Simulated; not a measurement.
**Single-point calculation, with input and output: ZrO2**

The run: single-point calculation of ZrO2 (P1, 12 atoms in the cell). Method and program: DFT PBE, scalar-relativistic, plane waves, PAW, no spin polarisation.

The structure derives from an entry of the Crystallography Open Database. Figures and captions count atoms from 1; the log counts them from 0 in places.

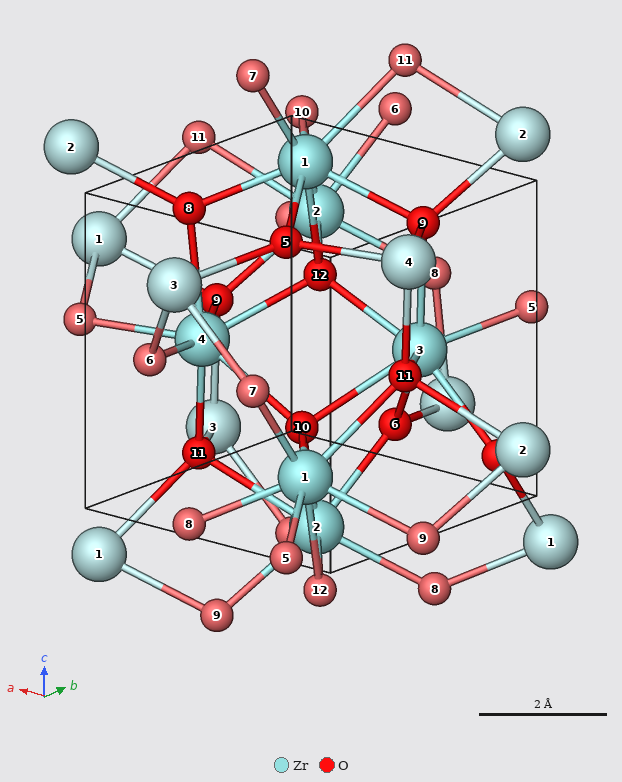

*The structure (ball-and-stick view of the cell of the calculation, set on other vectors, seen at an oblique angle; neighbours outside the cell are drawn fainter; atoms are numbered from 1 in the order of the input).*

Near neighbours in the crystal (not all of them lie inside the picture): Zr has 7 O at 2.02 to 2.26 Å; O has 3 Zr at 2.02 to 2.20 Å; O has 4 Zr at 2.11 to 2.26 Å.

### Key numbers

```csv
quantity,value
outcome,converged
space group (tolerance 0.01 Å),P1 (1)
electrons treated,96
free energy,−21295.6815 eV
Fermi energy,13.218 eV
gap on the k-point mesh,3.86 eV
pressure,6.61 GPa
largest force (length of the vector),1.909 eV/Å
hardware,"2 threads of Intel Xeon (Granite Rapids), 32 GiB of memory available, shared host"
wall time,68 s (CPU time 2.2 min)
peak memory,1 GiB
```

### Notes

The cell is under a pressure of 6.6 GPa at this level, so it is not at its equilibrium volume.

### The input
```yaml
crystal:
  lattice:
    - [5.26, 0.0, 0.0]
    - [0.0, 5.068, 0.0]
    - [0.0, 0.0, 5.077]
  atoms:
    - { symbol: Zr, position: [0.97, 0.733, 0.75] }
    - { symbol: Zr, position: [0.03, 0.267, 0.25] }
    - { symbol: Zr, position: [0.47, 0.267, 0.75] }
    - { symbol: Zr, position: [0.53, 0.733, 0.25] }
    - { symbol: O, position: [0.639, 0.932, 0.894] }
    - { symbol: O, position: [0.361, 0.068, 0.394] }
    - { symbol: O, position: [0.139, 0.068, 0.894] }
    - { symbol: O, position: [0.861, 0.932, 0.4235450069] }
    - { symbol: O, position: [0.771, 0.463, 0.0] }
    - { symbol: O, position: [0.229, 0.537, 0.5] }
    - { symbol: O, position: [0.271, 0.537, 0.0] }
    - { symbol: O, position: [0.729, 0.463, 0.5] }
basis:
  ecutwfc: 500
  fft_grid_basis: typed
kpoints:
  mp_grid: { grid: [6, 6, 6] }
hamiltonian:
  xc: pbe
  pseudopotentials: { kind: paw }
scf:
  occupations: { method: gaussian, width: 0.05 }
output:
  forces: true
  stress: true
  eigenvalues: true
  bader: true
  write_density: true
  volumetric_format: npy
```

Launch command:
```bash
dft run input.yaml --threads 2 --pin off --max-ram 4096MiB --backend cpu --events-out ev --progress --plain --runs-dir out
```

### Log
```
Engine: dft, x86_64-unknown-linux-gnu
Pseudopotentials: kind: paw
Pseudopotential: Zr, paw, valence charge 12, recommended cutoff 420 eV (normal), Zr.paw
Pseudopotential: O, paw, valence charge 6, recommended cutoff 420 eV (normal), O.paw
Functional definition: PBE
  parameter kappa = 0.804
  parameter beta = 0.06672455060314922
  exchange = pbe_x(kappa = kappa, mu = beta*pi^2/3)
  correlation = pbe_c(beta = beta)
Crystal: 12 atoms, lattice volume = 135.341 Å³
Basis set: ecut = 500 eV, 3447 PW (Γ), exchange–correlation on 80×80×80 points (8 copies of the dense FFT grid, shifted against one another)
Bands: 60, of which v1, the nominal top of the filled ones, is band 48 counted from 1 (47 counted from 0)
Symmetry: 1 space group operations
Space group: P1 (ITA 1), of the structure as read, at distance tolerance 5.1e-5 Å
k-points: 112 of 216 (time reversal used)
Non-local potential: Zr, projectors of the file, l = 0: 3, l = 1: 2, l = 2: 2, l = 3: 2
Non-local potential: O, projectors of the file, l = 0: 2, l = 1: 2, l = 2: 1
PAW form: soft (Blöchl's): semilocal exchange-correlation on the pseudo side does not see the compensation charge
PAW one-centre angular grid: Zr, 590 points (default); XC on 64 Gauss nodes
PAW one-centre angular grid: O, 110 points (default); XC on 64 Gauss nodes
Initial density: superposition of atomic densities (neutral atoms: chi_scale 0, normalization atom), corrected by the library's trained network
Initial wavefunctions: pseudopotential atomic-orbital guess
Functional: x = pbe(κ = 0.804, μ = 0.2195149727645171), c = pbe(β = 0.06672455060314922)
SCF iter   1: F=—  HF=-21295.684268 eV  |F-HF|=—  |Δ(HF+E_count)|=         —  Δρ=4.51e-3  dr2=2.31e-2  ethr=1.77e-3  ⟨swp⟩=5.3  Hψ=25844  notcnv=0  defer=1
preconditioner: auto → Resta (q_TF=auto, 2.577 Å⁻¹)  ε∞=4.2  [insulator: Δε(μ)=3.909 eV  Ē_g=16.695 eV  σ=0.050 eV  W_gap=1.00  n_scr=32 (ndim 8)  ℏωp=29.9 eV  f_vac=0.005  D(μ)=0.00/eV (n_scr^D=0)  ε∞_Penn≈4.2]
SCF iter   2: F=—  HF=-21295.680999 eV  |F-HF|=—  |Δ(HF+E_count)|=   3.27e-3  Δρ=2.34e-3  dr2=2.72e-3  ethr=2.41e-5  ⟨swp⟩=2.0  Hψ=13015  notcnv=0  defer=131
SCF iter   3: F=—  HF=-21295.681212 eV  |F-HF|=—  |Δ(HF+E_count)|=   2.13e-4  Δρ=1.11e-3  dr2=8.48e-4  ethr=2.83e-6  ⟨swp⟩=2.0  Hψ=9794  notcnv=0  defer=9
automatic band count: iteration 3 solves 57 bands in place of 60: the levels show a gap, and the empty bands left out lie too high to hold charge; the band table lists the bands solved (type scf.n_extra_bands for more)
SCF iter   4: F=—  HF=-21295.681468 eV  |F-HF|=—  |Δ(HF+E_count)|=   2.56e-4  Δρ=5.00e-4  dr2=1.73e-4  ethr=8.83e-7  ⟨swp⟩=2.0  Hψ=8935  notcnv=0  defer=9
SCF iter   5: F=—  HF=-21295.681518 eV  |F-HF|=—  |Δ(HF+E_count)|=   5.05e-5  Δρ=1.21e-4  dr2=1.39e-5  ethr=1.81e-7  ⟨swp⟩=2.0  Hψ=8828  notcnv=0  defer=9
SCF iter   6: F=—  HF=-21295.681529 eV  |F-HF|=—  |Δ(HF+E_count)|=   1.04e-5  Δρ=1.87e-5  dr2=3.56e-7  ethr=1.44e-8  ⟨swp⟩=2.6  Hψ=10797  notcnv=0  defer=9
SCF iter   7: F=-21295.681529 eV  HF=-21295.681529 eV  |F-HF|=1.93e-8  |Δ(HF+E_count)|=   2.15e-7  Δρ=4.21e-6  dr2=1.61e-8  ethr=1.04e-10  ⟨swp⟩=8.5  Hψ=25451  notcnv=0
SCF 1 converged in 7 iterations: F = -21295.681529 eV  dr2 = 1.61e-8
  greatest PAW one-centre occupation: 0.995 electrons in one spin orbital (limit 2), on the Zr atom at site 0 (counted from 0), in its partial waves of l = 0
SCF converged after 7 iterations
Free energy (F): -21295.681529 eV
Harris-Foulkes:  -21295.681529 eV  (|F-HF|=1.93e-8)
Internal energy: -21295.681529 eV  (E = F + TS)
E sigma→0 (E₀):  -21295.681529 eV
Fermi energy:    13.217760 eV
--- Per-component energies (eV) ---
  E_band       = -295.181145
  E_kinetic    = 2752.819169
  E_local      = -4741.687751  (includes V_loc(G=0)·N_el)
  E_nonlocal   = 687.121582
  E_hartree    = 1569.525645
  E_xc         = -1247.916861
  E_vxc        = -1531.369705  (∫ρ·V_xc dr)
  E_paw        = -13076.546630  (= ΣΔE_a)
  E_vpaw       = -601.124436  (= ΣTr[D̂ρ^β])
  E_aug_tail   = 0.008184  (compensation charges beyond the density's cutoff)
  E_ewald      = -7239.004867
  E_smearing   = -0.000000  (= −TS)
  E_closure    = -0.000000  (closes the sum)
  Σ components = -21295.681529   (vs F -21295.681529, Δ=0.00e0)
--- Forces (eV/Å), atoms counted from 1 ---
  atom   1  Zr     0.09740795    -0.07171470     0.59093837
  atom   2  Zr    -0.05904400    -0.38996207     0.32274564
  atom   3  Zr     0.05804834    -0.20754088     0.14147796
  atom   4  Zr     0.08702156     0.17613880     0.23575390
  atom   5  O     -0.27940797     0.09976929     0.58402844
  atom   6  O      0.19672180    -0.16819380    -0.12150070
  atom   7  O     -0.12537789    -0.00128226     0.29620472
  atom   8  O     -0.05361889     0.89215604    -1.68736207
  atom   9  O     -0.10924681    -0.05163103     0.05448074
  atom  10  O      0.13388640    -0.11297654    -0.27194833
  atom  11  O      0.03788698    -0.06404669     0.08749667
  atom  12  O      0.01569720    -0.10072866    -0.23226959
  max |Σ_I F_I| component: 4.57e-5 eV/Å
--- Stress (GPa, compression-positive) ---
        6.637653      -0.676958       0.095923
       -0.676958       5.837093      -0.469143
        0.095923      -0.469143       7.367093
  P = ⅓ Tr σ = 6.6139 GPa (66.139 kbar)
--- Band table (eV; the first three rows and the last of 112) ---
  k-point 0: bands = ["-36.3924", "-36.3320", "-36.2633", "-36.0629", "-14.9623", "-14.9296", "-14.9185", "-14.5127", "-14.4595", "-14.4136", "-14.3774", "-14.3531", "-14.3308", "-14.1709", "-14.1542", "-14.1320", "-6.4816", "-5.3572", "-5.2593", "-5.2305", "-4.4558", "-4.4058", "-4.4006", "-4.2066", "6.0332", "6.1490", "6.2971", "6.6135", "6.7943", "6.8482", "8.2593", "8.2823", "8.4340", "8.5221", "8.8181", "8.9656", "9.1977", "9.3201", "9.3659", "9.7466", "9.9327", "10.1276", "10.1641", "10.3335", "10.5335", "11.0084", "11.1715", "11.2902", "15.6632", "15.6771", "15.9550", "16.2047", "16.2909", "16.3756", "16.7801", "16.9539", "17.1870"]
  k-point 1: bands = ["-36.3911", "-36.3314", "-36.2648", "-36.0634", "-14.9265", "-14.9013", "-14.8911", "-14.5430", "-14.4551", "-14.4295", "-14.3869", "-14.3701", "-14.3202", "-14.2104", "-14.1706", "-14.1371", "-6.3558", "-5.3415", "-5.2464", "-5.2078", "-4.5293", "-4.4409", "-4.4015", "-4.2601", "6.1593", "6.2044", "6.3538", "6.6786", "6.8670", "7.1492", "8.0639", "8.1611", "8.3084", "8.5018", "8.6379", "9.0290", "9.0609", "9.2179", "9.3542", "9.8126", "9.9812", "10.0435", "10.2644", "10.3604", "10.3931", "10.9697", "11.1238", "11.2247", "15.5341", "15.6619", "15.9267", "16.1381", "16.3684", "16.4693", "16.7656", "16.7872", "17.3340"]
  k-point 2: bands = ["-36.3885", "-36.3300", "-36.2679", "-36.0642", "-14.8482", "-14.8281", "-14.7970", "-14.6230", "-14.5072", "-14.4451", "-14.4168", "-14.3845", "-14.3319", "-14.2693", "-14.1942", "-14.1503", "-6.0180", "-5.3085", "-5.2475", "-5.2262", "-4.6908", "-4.4551", "-4.4196", "-4.3895", "6.2283", "6.4868", "6.8401", "6.8738", "7.1287", "7.5747", "7.6569", "7.6806", "7.9499", "8.4255", "8.6427", "8.7853", "9.0984", "9.1920", "9.3838", "9.4426", "9.5133", "9.9679", "10.2857", "10.4315", "10.7209", "10.9673", "11.0358", "11.1066", "15.3274", "15.6074", "15.7163", "15.9752", "16.5144", "16.6203", "16.7898", "16.8247", "17.6098"]
  k-point 111: bands = ["-36.3834", "-36.3329", "-36.2684", "-36.0655", "-14.9547", "-14.9210", "-14.8926", "-14.8804", "-14.3670", "-14.3564", "-14.3138", "-14.2876", "-14.2773", "-14.1952", "-14.1614", "-14.1509", "-5.6477", "-5.6181", "-5.5899", "-5.5864", "-4.3698", "-4.3323", "-4.3254", "-4.3124", "7.1429", "7.1564", "7.1869", "7.2397", "7.3034", "7.3702", "7.3891", "7.4588", "8.5531", "8.5743", "8.5828", "8.5924", "9.1658", "9.2133", "9.2357", "9.2451", "9.7628", "9.8122", "9.8510", "9.9113", "10.4059", "10.4263", "10.5228", "10.5643", "15.2371", "15.3014", "15.3841", "15.4263", "16.2917", "16.3542", "16.4384", "16.4650", "17.2786"]
--- Bader charges: 12 sites ---
  site symbol  charge [e]  shift [e]
     0     Zr      2.6009     0.0005
     1     Zr      2.6002     0.0000
     2     Zr      2.6030     0.0002
     3     Zr      2.5972     0.0001
     4      O     -1.2938     0.0003
     5      O     -1.2913     0.0003
     6      O     -1.2952     0.0003
     7      O     -1.2930     0.0004
     8      O     -1.3097     0.0001
     9      O     -1.3058     0.0001
    10      O     -1.3082     0.0001
    11      O     -1.3042     0.0001
  estimated error of the sums over rays = 4.9e-4 e
```

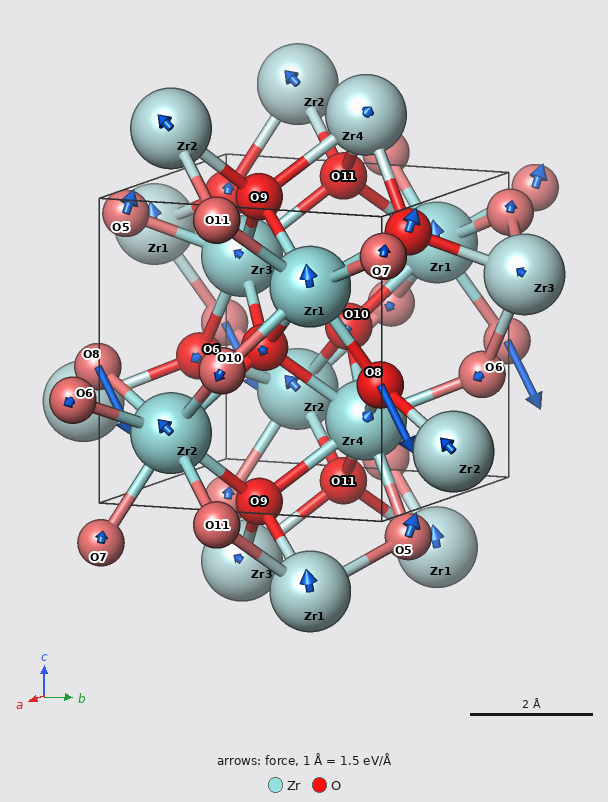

*Forces on the atoms as blue arrows (ball-and-stick view of the cell of the calculation, seen at an oblique angle; neighbours outside the cell are drawn fainter; atoms are numbered from 1 in the order of the input); the smallest are left out.*

The largest act on O8 (1.91 eV/Å); O5 (0.66 eV/Å); Zr1 (0.60 eV/Å). The geometry is not a stationary point of this energy.

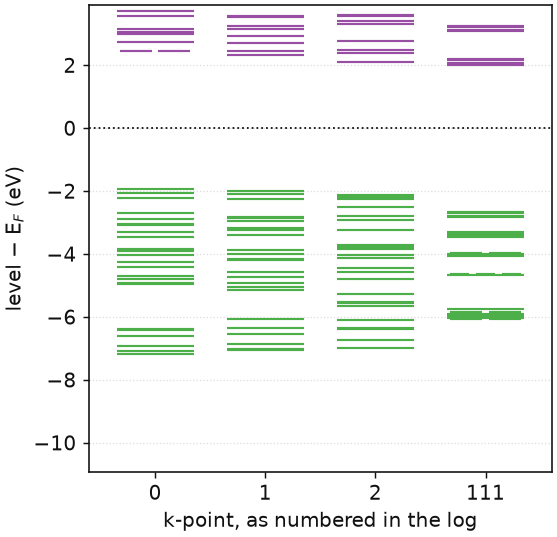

*Kohn–Sham levels near the Fermi level (dotted) at the few k-points that the log prints; levels within 0.02 eV of each other stand side by side.*

Among these points the highest filled and lowest empty levels are 3.95 eV apart; the gap on the full mesh, 3.86 eV, has an edge at a point that isn't printed.
